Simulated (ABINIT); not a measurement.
**Beyond one shot: TiO2 (Rutile)**

How far does self-consistency move the gap of TiO2 (Rutile)?

Calculated with ABINIT 10.8.3; PBE and many-body steps on it, plane waves.

**Experimental background.**

- Gap 3.03 eV: direct gap, E perpendicular to c; optical experiment; 1.6 K; bulk crystal (literature value) (quoted in “Shallow Valence Band of Rutile GeO2 and P-type Doping”, 2020, arxiv:2011.08928).

- Gap 3.09 ± 0.06 eV: optical gap from Tauc plot assuming indirect allowed transition; UV/vis diffuse reflectance, Kubelka-Munk and Tauc analysis; film (30 nm ALD shell on quartz particles, grown at 200 C, annealed in air at 500 C; rutile-rich with some anatase) on SiO2 (quartz particles) (“Defect-Mediated Crystallization of the Particulate TiO2 Photocatalyst Grown by Atomic Layer Deposition”, 2024, pmc:11726664).

- Gap 3.28 eV: optical bandgap after anatase to rutile transformation; spectroscopic ellipsometry; film (polycrystalline sol-gel film on Si(100), annealed at high temperature below 800 °C) (“Photocatalytic Performance of Sol-Gel Prepared TiO2 Thin Films Annealed at Various Temperatures”, 2023, pmc:10419699).

- Gap 3.05 eV: band gap; bulk crystal (literature experimental value) (quoted in “Hydrogen related defects in titanium dioxide at the interface to palladium”, 2021, arxiv:2112.05953).

## 1. The structure

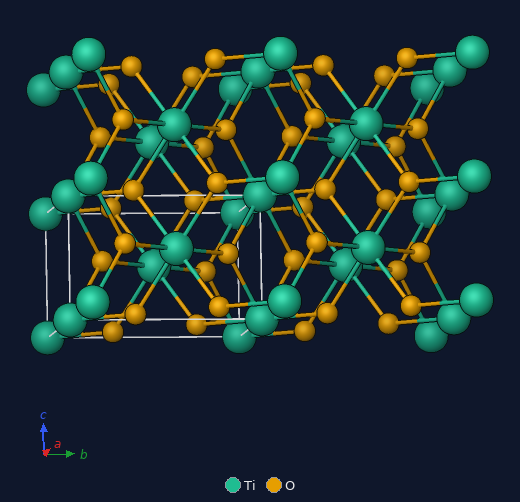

The cell as given, slightly off an axis (titanium teal, oxygen orange). 2×2×2 cells are drawn. Some periodic images of atoms are drawn too.

Structure file:

```cif
data_structure
_symmetry_space_group_name_H-M 'P4_2/mnm'
_symmetry_Int_Tables_number 136
_cell_length_a 4.5922
_cell_length_b 4.5922
_cell_length_c 2.9574
_cell_angle_alpha 90.000
_cell_angle_beta 90.000
_cell_angle_gamma 90.000
_cell_volume 62.37
loop_
_atom_site_label
_atom_site_type_symbol
_atom_site_symmetry_multiplicity
_atom_site_Wyckoff_symbol
_atom_site_fract_x
_atom_site_fract_y
_atom_site_fract_z
_atom_site_occupancy
Ti1 Ti 2 a 0.00000 0.00000 0.00000 1
O1 O 4 f 0.30496 0.30496 0.00000 1
```

The cell and positions come from the Crystallography Open Database and are kept as given unless a step says otherwise.

## 2. Empty states on the mesh, 4×4×4 mesh, 100 bands

This step: ABINIT 10.8.3; DFT, PBE, plane waves, norm-conserving pseudopotentials.

The sums over transitions need many empty states on a uniform mesh; this step solves for them.

File run.abi:

```
acell 3*1.0 Angstrom
rprim 
  4.592200000000 0.000000000000 0.000000000000
  0.000000000000 4.592200000000 0.000000000000
  0.000000000000 0.000000000000 2.957400000000
ntypat 2
znucl 22 8
natom 6
typat 1 1 2 2 2 2
xred 
  0.000000000000 0.000000000000 0.000000000000
  0.500000000000 0.500000000000 0.500000000000
  0.304960000000 0.304960000000 0.000000000000
  0.195040000000 0.804960000000 0.500000000000
  0.695040000000 0.695040000000 0.000000000000
  0.804960000000 0.195040000000 0.500000000000
pp_dirpath "pseudos"
pseudos "Ti.upf, O.upf"
ecut 38
ngkpt 4 4 4
nshiftk 1
shiftk 0 0 0
kptopt 1
chksymbreak 0
iscf -2
irdden 1
istwfk *1
nband 100
nbdbuf 8
tolwfr 1e-09
nstep 60
prtvol 0
indata_prefix "in"
outdata_prefix "out"
tmpdata_prefix "tmp"
```

Started as:

```console
$ OMP_NUM_THREADS=1 mpirun -n 4 abinit run.abi > log
```

Numbers of over 12 decimals in the logs are rounded to 6 here.

What it wrote:

```text
.Version 10.8.3 of ABINIT. v10.8.2 released Aug 2026.

 Symmetries : space group P4_2/m n m (#136); Bravais tP (primitive tetrag.)
[... echo of the input left out ...]
== DATASET  1 ==================================================================
-   mpi_nproc: 4, omp_nthreads: 1 (-1 if OMP is not activated)

--- !DatasetInfo
iteration_state: {dtset: 1, }
dimensions: {natom: 6, nkpt: 18, mband: 100, nsppol: 1, nspinor: 1, nspden: 1, mpw: 4748, }
cutoff_energies: {ecut:  38.0, pawecutdg:  -1.0, }
[...]
1.85998    1.90917    1.93980    2.00700    2.00700    2.04220    2.09044    2.10174
   2.10174    2.13019    2.13019    2.15999    2.15999    2.18115    2.20601    2.22468
   2.26410    2.26410    2.27794    2.28399
 prteigrs : prtvol=0 or 1, do not print more k-points.

== END DATASET(S) ==============================================================
================================================================================

 -outvars: echo values of variables after computation  --------
            nband         100
             nkpt          18
          spgroup         136
 [... the other variables as echoed above ...]

 Calculation completed.
```

Wall time 57 s (4 MPI ranks of Arm Neoverse V2, shared host); peak memory 0.42 GiB; 3.8 min of CPU time.

This step gave:

* gap: 1.917 eV
* k of the valence top: 0, 0, 0
* k of the conduction bottom: 0, 0, 0
* least direct gap: 1.917 eV
* k points computed: 18
* lowest point of the top converged band, above the valence top: 50.2096 eV

On this mesh the gap is 1.917 eV.

The density comes from a self-consistent run that is not shown.

## 3. Screening, 4×4×4 mesh, 92 bands, screening to 103.4 eV

The RPA dielectric matrix is built and inverted for each q.

This step: RPA screening on PBE, plane waves, norm-conserving pseudopotentials.

run.abi: that of step 2 with these lines changed.

```diff
@@ -24,10 +24,11 @@
 chksymbreak 0
-iscf -2
-irdden 1
 istwfk *1
-nband 100
-nbdbuf 8
-tolwfr 1e-09
-nstep 60
-prtvol 0
+occopt 1
+irdwfk 1
+optdriver 3
+nband 92
+ecuteps 3.8
+inclvkb 2
+awtr 1
+symchi 1
 indata_prefix "in"
```

What it wrote:

```text
.Version 10.8.3 of ABINIT. v10.8.2 released Aug 2026.

 Symmetries : space group P4_2/m n m (#136); Bravais tP (primitive tetrag.)
[... echo of the input left out ...]
== DATASET  1 ==================================================================
-   mpi_nproc: 4, omp_nthreads: 1 (-1 if OMP is not activated)

--- !DatasetInfo
iteration_state: {dtset: 1, }
dimensions: {natom: 6, nkpt: 18, mband: 92, nsppol: 1, nspinor: 1, nspden: 1, mpw: 4748, }
cutoff_energies: {ecut:  38.0, pawecutdg:  -1.0, }
electrons: {nelect:   4.80000000E+01, charge:   0.00000000E+00, occopt:   1.00000000E+00, tsmear:   1.00000000E-02, }

 SCREENING: Calculation of the susceptibility and dielectric matrices

 Based on a program developped by R.W. Godby, V. Olevano, G. Onida, and L. Reining.
 Incorporated in ABINIT by V. Olevano, G.-M. Rignanese, and M. Torrent.
.Using double precision arithmetic ; gwpc =  8

[... cell and pseudopotentials left out ...]
--------------------------------------------------------------------------------

 ==== K-mesh for the wavefunctions ====
 Number of points in the irreducible wedge :    18
[... list of points left out ...]
 Together with 16 symmetry operations and time-reversal symmetry
 yields    64 points in the full Brillouin Zone.

 ==== Q-mesh for the screening function ====
 Number of points in the irreducible wedge :    18
[... list of points left out ...]
 Together with 16 symmetry operations and time-reversal symmetry
 yields    64 points in the full Brillouin Zone.

 setmesh: FFT mesh size selected  =    32x   32x   24
          total number of points  =        24576

 vcoul_init : cutoff-mode = AUXILIARY_FUNCTION
 q-points for optical limit:   1
     1)      0.000010    0.000020    0.000030

- screening: taking advantage of time-reversal symmetry
- Maximum band index for partially occupied states nbvw = 24
- Remaining bands to be divided among processors   nbcw = 68
- Number of bands treated by each node ~17

 Number of electrons calculated from density =   48.0000; Expected =   48.0000
 average of density, n =  0.114049
 r_s =    1.2792
 omega_plasma =   32.5763 [eV]

 calculating chi0 at frequencies [eV] :
  1    0.000000E+00    0.000000E+00
  2    0.000000E+00    3.257632E+01

--------------------------------------------------------------------------------
  q-point number  1        q = ( 0.000000, 0.000000, 0.000000) [r.l.u.]
--------------------------------------------------------------------------------
[... chi0 elements left out ...]
 For q-point:  0.000010 0.000020 0.000030
  dielectric constant =   8.6104
  dielectric constant without local fields =   8.9524

  Average fulfillment of the sum rule on Im[epsilon] for q-point    1 :     50.59  [%]
[... wings left out ...]
  q-point number  2        q = ( 0.250000, 0.000000, 0.000000) [r.l.u.]
--------------------------------------------------------------------------------
[... chi0 elements left out ...]
  Average fulfillment of the sum rule on Im[epsilon] for q-point    2 :     64.65  [%]

 [... 16 further q-points ...]
```

Run time: 2.3 min. Hardware: 4 MPI ranks; peak memory 1.8 GiB; 9.2 min of CPU time.

Numbers from this step:

- ε∞ with local fields, on this mesh, along the program's q direction: 8.610
- the same without local fields: 8.952
- plasma frequency: 32.58 eV
- plane waves in the screening matrix: 145

Local fields lower ε∞ by 4 %. On a Γ-centred mesh this coarse the value itself is usually too large, while a short band sum pulls it down.

## 4. G0W0

The self-energy is evaluated for the states that the input lists, and the levels follow from it, in one-shot runs by the linearised quasiparticle equation.

This step: G0W0 on PBE, plane waves, norm-conserving pseudopotentials.

run.abi: that of step 3 with these lines changed.

```diff
@@ -27,8 +27,15 @@
 irdwfk 1
-optdriver 3
+optdriver 4
 nband 92
+gwcalctyp 0
+ecutsigx 38
+symsigma 1
+nkptgw 1
+kptgw 
+  0.0000000000 0.0000000000 0.0000000000
+bdgw 
+  22 26
 ecuteps 3.8
-inclvkb 2
-awtr 1
-symchi 1
+irdscr 1
+ppmodel 1
 indata_prefix "in"
```

What it wrote:

```text
.Version 10.8.3 of ABINIT. v10.8.2 released Aug 2026.

 Symmetries : space group P4_2/m n m (#136); Bravais tP (primitive tetrag.)
[... echo of the input left out ...]
== DATASET  1 ==================================================================
-   mpi_nproc: 4, omp_nthreads: 1 (-1 if OMP is not activated)

--- !DatasetInfo
iteration_state: {dtset: 1, }
dimensions: {natom: 6, nkpt: 18, mband: 92, nsppol: 1, nspinor: 1, nspden: 1, mpw: 4748, }
cutoff_energies: {ecut:  38.0, pawecutdg:  -1.0, }
electrons: {nelect:   4.80000000E+01, charge:   0.00000000E+00, occopt:   1.00000000E+00, tsmear:   1.00000000E-02, }

 SIGMA: Calculation of the GW corrections

 Based on a program developped by R.W. Godby, V. Olevano, G. Onida, and L. Reining.
 Incorporated in ABINIT by V. Olevano, G.-M. Rignanese, and M. Torrent.
.Using double precision arithmetic ; gwpc =  8

[... cell and pseudopotentials left out ...]
--------------------------------------------------------------------------------

 ==== K-mesh for the wavefunctions ====
 Number of points in the irreducible wedge :    18
[... list of points left out ...]
 Together with 16 symmetry operations and time-reversal symmetry
 yields    64 points in the full Brillouin Zone.

 ==== Q-mesh for screening function ====
 Number of points in the irreducible wedge :    18
[... list of points left out ...]
 Together with 16 symmetry operations and time-reversal symmetry
 yields    64 points in the full Brillouin Zone.

 vcoul_init : cutoff-mode = AUXILIARY_FUNCTION
 q-points for optical limit:   1
     1)      0.000010    0.000020    0.000030
 setmesh: FFT mesh size selected  =    50x   50x   32
          total number of points  =        80000

 Number of electrons calculated from density =   48.0000; Expected =   48.0000
 average of density, n =  0.114049
 r_s =    1.2792
 omega_plasma =   32.5763 [eV]

 === KS Band Gaps ===
  >>>> For spin  1
   Minimum direct gap =   1.9166 [eV], located at k-point      :   0.0000  0.0000  0.0000
   Fundamental gap    =   1.9166 [eV], Top of valence bands at :   0.0000  0.0000  0.0000
                                       Bottom of conduction at :   0.0000  0.0000  0.0000
 SIGMA fundamental parameters:
 PLASMON POLE MODEL  1
 number of plane-waves for SigmaX                 4679
 number of plane-waves for SigmaC and W            145
 number of plane-waves for wavefunctions          4679
 number of bands                                    92
 number of independent spin polarizations            1
 number of spinorial components                      1
 number of k-points in IBZ                          18
 number of q-points in IBZ                          18
 number of symmetry operations                      16
 number of k-points in BZ                           64
 number of q-points in BZ                           64
 number of frequencies for dSigma/dE                 9
 frequency step for dSigma/dE [eV]                0.25
 number of omega for Sigma on real axis              0
 max omega for Sigma on real axis  [eV]           0.00
 zcut for avoiding poles [eV]                     0.10

 EPSILON^-1 parameters (SCR file):
 dimension of the eps^-1 matrix on file            145
 dimension of the eps^-1 matrix used               145
 number of plane-waves for wavefunctions          4679
 number of bands                                    92
 number of q-points in IBZ                          18
 number of frequencies                               2
 number of real frequencies                          1
 number of imag frequencies                          1

 matrix elements of self-energy operator (all in [eV])

 Perturbative Calculation

--- !SelfEnergy_ee
iteration_state: {dtset: 1, }
kpoint     : [   0.000,    0.000,    0.000, ]
spin       : 1
KS_gap     :    1.917
QP_gap     :    3.385
Delta_QP_KS:    1.468
data: !SigmaeeData |
     Band     E0 <VxcDFT>   SigX SigC(E0)      Z dSigC/dE  Sig(E)    E-E0       E
       22   5.208 -20.672 -25.174   4.942   0.773  -0.294 -20.332   0.340   5.548
       23   5.208 -20.672 -25.174   4.942   0.773  -0.294 -20.332   0.340   5.548
       24   5.660 -20.448 -25.098   5.122   0.767  -0.304 -20.086   0.362   6.022
       25   7.576 -20.150 -12.063  -5.747   0.782  -0.278 -18.320   1.830   9.407
       26   7.879 -19.778 -12.069  -5.505   0.783  -0.277 -18.051   1.727   9.606

== END DATASET(S) ==============================================================
================================================================================

 -outvars: echo values of variables after computation  --------
           etotal      0.0000000000E+00
            nband          92
             nkpt          18
          spgroup         136
 [... the other variables as echoed above ...]

 Calculation completed.
```

Elapsed: 5.2 s, on 4 MPI ranks; peak memory 1.1 GiB; 20 s of CPU time.

Numbers from this step:

| Item | Value |
| --- | --- |
| G0W0 gap on the points computed | 3.385 eV |
| starting gap on the mesh | 1.917 eV |
| k of the valence top | 0, 0, 0 |
| k of the conduction bottom | 0, 0, 0 |
| Z at the valence top | 0.767 |
| Z at the conduction bottom | 0.782 |
| least direct G0W0 gap on the computed points | 3.385 eV |

The gap on the mesh goes from 1.92 eV to 3.38 eV, a correction of +1.47 eV.

## 5. evGW0, cycle 1

This step: evGW0 on PBE, plane waves, norm-conserving pseudopotentials.

run.abi: that of step 4 with these lines changed.

```diff
@@ -29,10 +29,44 @@
 nband 92
-gwcalctyp 0
+gwcalctyp 10
 ecutsigx 38
 symsigma 1
-nkptgw 1
+nkptgw 18
 kptgw 
   0.0000000000 0.0000000000 0.0000000000
+  0.2500000000 0.0000000000 0.0000000000
+  0.5000000000 0.0000000000 0.0000000000
+  0.2500000000 0.2500000000 0.0000000000
+  0.5000000000 0.2500000000 0.0000000000
+  0.5000000000 0.5000000000 0.0000000000
+  0.0000000000 0.0000000000 0.2500000000
+  0.2500000000 0.0000000000 0.2500000000
+  0.5000000000 0.0000000000 0.2500000000
+  0.2500000000 0.2500000000 0.2500000000
+  0.5000000000 0.2500000000 0.2500000000
+  0.5000000000 0.5000000000 0.2500000000
+  0.0000000000 0.0000000000 0.5000000000
+  0.2500000000 0.0000000000 0.5000000000
+  0.5000000000 0.0000000000 0.5000000000
+  0.2500000000 0.2500000000 0.5000000000
+  0.5000000000 0.2500000000 0.5000000000
+  0.5000000000 0.5000000000 0.5000000000
 bdgw 
-  22 26
+  13 30
+  13 30
+  13 30
+  13 30
+  13 30
+  13 30
+  13 30
+  13 30
+  13 30
+  13 30
+  13 30
+  13 30
+  13 30
+  13 30
+  13 30
+  13 30
+  13 30
+  13 30
 ecuteps 3.8
```

What it wrote:

```text
.Version 10.8.3 of ABINIT. v10.8.2 released Aug 2026.

 Symmetries : space group P4_2/m n m (#136); Bravais tP (primitive tetrag.)
[... echo of the input left out ...]
== DATASET  1 ==================================================================
-   mpi_nproc: 4, omp_nthreads: 1 (-1 if OMP is not activated)

--- !DatasetInfo
iteration_state: {dtset: 1, }
dimensions: {natom: 6, nkpt: 18, mband: 92, nsppol: 1, nspinor: 1, nspden: 1, mpw: 4748, }
cutoff_energies: {ecut:  38.0, pawecutdg:  -1.0, }
electrons: {nelect:   4.80000000E+01, charge:   0.00000000E+00, occopt:   1.00000000E+00, tsmear:   1.00000000E-02, }

 SIGMA: Calculation of the GW corrections

 Based on a program developped by R.W. Godby, V. Olevano, G. Onida, and L. Reining.
 Incorporated in ABINIT by V. Olevano, G.-M. Rignanese, and M. Torrent.
.Using double precision arithmetic ; gwpc =  8

[... cell and pseudopotentials left out ...]
--------------------------------------------------------------------------------

 ==== K-mesh for the wavefunctions ====
 Number of points in the irreducible wedge :    18
[... list of points left out ...]
 Together with 16 symmetry operations and time-reversal symmetry
 yields    64 points in the full Brillouin Zone.

 ==== Q-mesh for screening function ====
 Number of points in the irreducible wedge :    18
[... list of points left out ...]
 Together with 16 symmetry operations and time-reversal symmetry
 yields    64 points in the full Brillouin Zone.

 vcoul_init : cutoff-mode = AUXILIARY_FUNCTION
 q-points for optical limit:   1
     1)      0.000010    0.000020    0.000030
 setmesh: FFT mesh size selected  =    50x   50x   32
          total number of points  =        80000

 Number of electrons calculated from density =   48.0000; Expected =   48.0000
[...]
spin       : 1
KS_gap     :    3.092
QP_gap     :    4.605
Delta_QP_KS:    1.513
data: !SigmaeeData |
     Band     E_DFT   <VxcDFT>   E(N-1)  <Hhartree>   SigX  SigC[E(N-1)]    Z     dSigC/dE  Sig[E(N)]  DeltaE  E(N)_pert E(N)_diago
[...]
--- !SelfEnergy_ee
iteration_state: {dtset: 1, }
kpoint     : [   0.500,    0.500,    0.500, ]
spin       : 1
KS_gap     :    3.309
QP_gap     :    4.819
Delta_QP_KS:    1.510
data: !SigmaeeData |
     Band     E_DFT   <VxcDFT>   E(N-1)  <Hhartree>   SigX  SigC[E(N-1)]    Z     dSigC/dE  Sig[E(N)]  DeltaE  E(N)_pert E(N)_diago
[...]
29     8.925   -20.856     8.925    29.781   -12.783    -5.651     0.768    -0.302   -18.995     1.861    10.786    11.622
       30     8.925   -20.856     8.925    29.781   -12.783    -5.651     0.768    -0.302   -18.995     1.861    10.786    11.622

 New Fermi energy :        2.927501E-01 Ha ,    7.966137E+00 eV

 === QP Band Gaps ===
  >>>> For spin  1
   Minimum direct gap =   3.7842 [eV], located at k-point      :   0.0000  0.0000  0.0000
   Fundamental gap    =   3.6686 [eV], Top of valence bands at :   0.0000  0.0000  0.0000
                                       Bottom of conduction at :   0.5000  0.0000  0.5000

 writing QP data on file : out_QPS

 Convergence of QP corrections
 >>>>> For spin  1 <<<<<
.  kptgw no:  1; Maximum DeltaE = (  -0.065   0.000) for band index: 18
.  kptgw no:  2; Maximum DeltaE = (  -0.028   0.000) for band index: 18
.  kptgw no:  3; Maximum DeltaE = (   0.138   0.000) for band index: 15
[...]
.  kptgw no: 17; Maximum DeltaE = (  -0.117   0.002) for band index: 15
.  kptgw no: 18; Maximum DeltaE = (  -0.301   0.002) for band index: 16

== END DATASET(S) ==============================================================
================================================================================

 -outvars: echo values of variables after computation  --------
           etotal      0.0000000000E+00
            nband          92
             nkpt          18
          spgroup         136
 [... the other variables as echoed above ...]

 Calculation completed.
```

Run time: 5 min. Hardware: 4 MPI ranks; peak memory 2.6 GiB.

Numbers from this step:

```yaml
quasiparticle_gap_on_the_mesh: 3.668 eV
gap_of_the_density_functional_on_the_mesh: 1.917 eV
k_of_the_valence_top: 0, 0, 0
k_of_the_conduction_bottom: 0.5, 0, 0.5
z_at_the_valence_top: 0.767
z_at_the_conduction_bottom: 0.782
least_direct_quasiparticle_gap_on_the_computed_points: 3.784 eV
```

Against G0W0 in ABINIT (4×4×4 mesh, 92 bands, screening to 103.4 eV, Godby-Needs plasmon pole), the gap moves by +0.283 eV. This first cycle still uses the starting levels; it takes the full correction, at all points of the mesh, and its linearised value is 3.301 eV, which differs from the one-shot value, so the two runs differ in points or set-up as well.

(Continued in part 2 of 3.)

[Paths, hosts, dates, memory and timing lines, banners, echoed tables and standing remarks are left out of the program output.]

[Logs are printed without paths, hosts, clocks, repeated set-up lines and the standing remarks that a program may print on its own settings, such as how far it seeks lower states.]

[Runs of the session that timed out or met a known fault of the program may be left out.]

[Hosts, paths, dates, database ids (printed as entryN), source tags and the programs' standing remarks are cut or masked in the printed files.]

[G0W0 gaps are taken among the corrected bands and points alone; a level outside them can change the order at an edge.]

[Where the unnamed code stands beside ABINIT at settings called matched, ABINIT's density can come from a denser mesh and the files from another edition; pairs whose starting gaps differed by over 0.03 eV were left out, so agreement reads better than it is.]
